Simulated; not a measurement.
# Single-point calculation of CH4AlBSi

The run: single-point calculation of CH4AlBSi. Method and program: RKS wB97M-V/def2-TZVPP.

The geometry comes from this level: PBE0-D4/def2-TZVP.

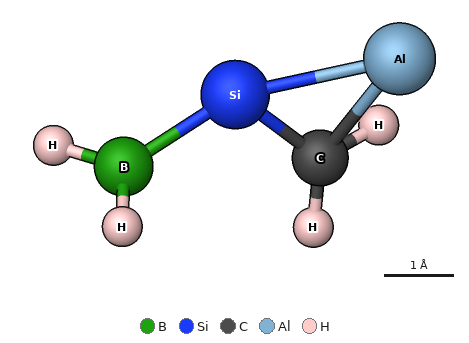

Figure 1. The input geometry (ball-and-stick view, seen at a tilt). Sticks mark near contacts.

## Input
```yaml
crystal:
  periodic: [false, false, false]
  atoms:
    - {symbol: B, position_ang: [-0.398968, 1.977149, -0.243196]}
    - {symbol: Si, position_ang: [-0.608053, 0.046017, -0.015238]}
    - {symbol: C, position_ang: [0.650068, -0.632148, 1.040240]}
    - {symbol: Al, position_ang: [0.097486, -2.316415, -0.360174]}
    - {symbol: H, position_ang: [-1.216693, 2.737176, 0.186431]}
    - {symbol: H, position_ang: [0.474988, 2.409395, -0.937879]}
    - {symbol: H, position_ang: [1.438033, -0.076543, 1.543411]}
    - {symbol: H, position_ang: [0.550318, -1.615280, 1.544760]}
basis:
  gaussian: {orbitals: def2-TZVPP}
hamiltonian: {xc: {name: wB97M-V}}
```

Hardware: 2 threads of Arm Neoverse V1, 23 GiB of memory available, shared host.

Run as:
```bash
dft run in.yaml --threads 2 --pin off --events-out ev --progress --plain --max-ram 4352MiB
```

## Output
```
Functional definition: wB97M-V
  name "wB97M-V"
  cite "Mardirossian & Head-Gordon, J. Chem. Phys. 144, 214110 (2016) doi:10.1063/1.4952647"
  cite "Becke, J. Chem. Phys. 107, 8554 (1997) doi:10.1063/1.475007"
  cite "Vydrov & Van Voorhis, J. Chem. Phys. 133, 244103 (2010) doi:10.1063/1.3521275"
  # Of w^i u^j: cxij and so on, Table III.
  parameter omega = 0.3/bohr
  parameter cx = 0.15
  parameter cx01 = 1.007
  parameter cx10 = 0.259
  parameter css00 = 0.443
  parameter css04 = -1.437
  parameter css10 = -4.535
  parameter css20 = -3.390
  parameter css43 = 4.278
  parameter cos00 = 1.000
  parameter cos10 = 1.358
  parameter cos20 = 2.924
  parameter cos21 = -8.812
  parameter cos60 = -1.390
  parameter cos61 = 9.142
  parameter b = 6.0
  parameter c = 0.01
  gx(w, u) = 1 - cx + cx01*u + cx10*w
  gss(w, u) = css00 + css04*u^4 + css10*w + css20*w^2 + css43*w^4*u^3
  gos(w, u) = cos00 + cos10*w + (cos20 + cos21*u)*w^2 + (cos60 + cos61*u)*w^6
  exchange = spin_sum(e_x_unif_sr(omega)*gx(b97_w, b97_u_x)) + cx*exact_x_sr(omega) + exact_x_lr(omega)
  correlation = spin_sum(e_c_pw_mod_same_spin*gss(b97_w, b97_u_same))
      + integral(e_c_pw_mod_opposite_spin*gos(b97_w_opposite, b97_u_opposite)) + vv10(b, c)
1148 factors; their error is unknown
284 factors; integrals over basis functions are off by at most 1.9e-5 eV
mean field evaluation 1: about -16242.3196 eV, gradient 4.8e1 eV
mean field evaluation 2: about -16241.4504 eV, gradient 5.1e1 eV
mean field evaluation 4: about -16248.8481 eV, gradient 2.3e0 eV
mean field evaluation 8: about -16248.8917 eV, gradient 1.5e-1 eV
mean field evaluation 16: about -16248.8925 eV, gradient 5.0e-4 eV
mean field -16248.89246276 eV, -597.1357841115 hartree, gradient 8.7e-5 eV, S^2 0.000000; 0 other end points of the search recorded, 0 dependent functions left out
reference -16248.89251531 eV, -597.1357860426 hartree; 21, 21 occupied and 181, 181 virtual orbitals, 1148 factors
Total energy: -16248.89251531 eV, -597.1357860426 hartree
```

## Results in brief

| quantity | value |
| --- | --- |
| outcome | converged |
| total energy | −16248.8925 eV |
| SCF solution under orbital rotations | stable |
| wall time | 13 s (CPU time 25 s) |
| peak memory | 0.45 GiB |
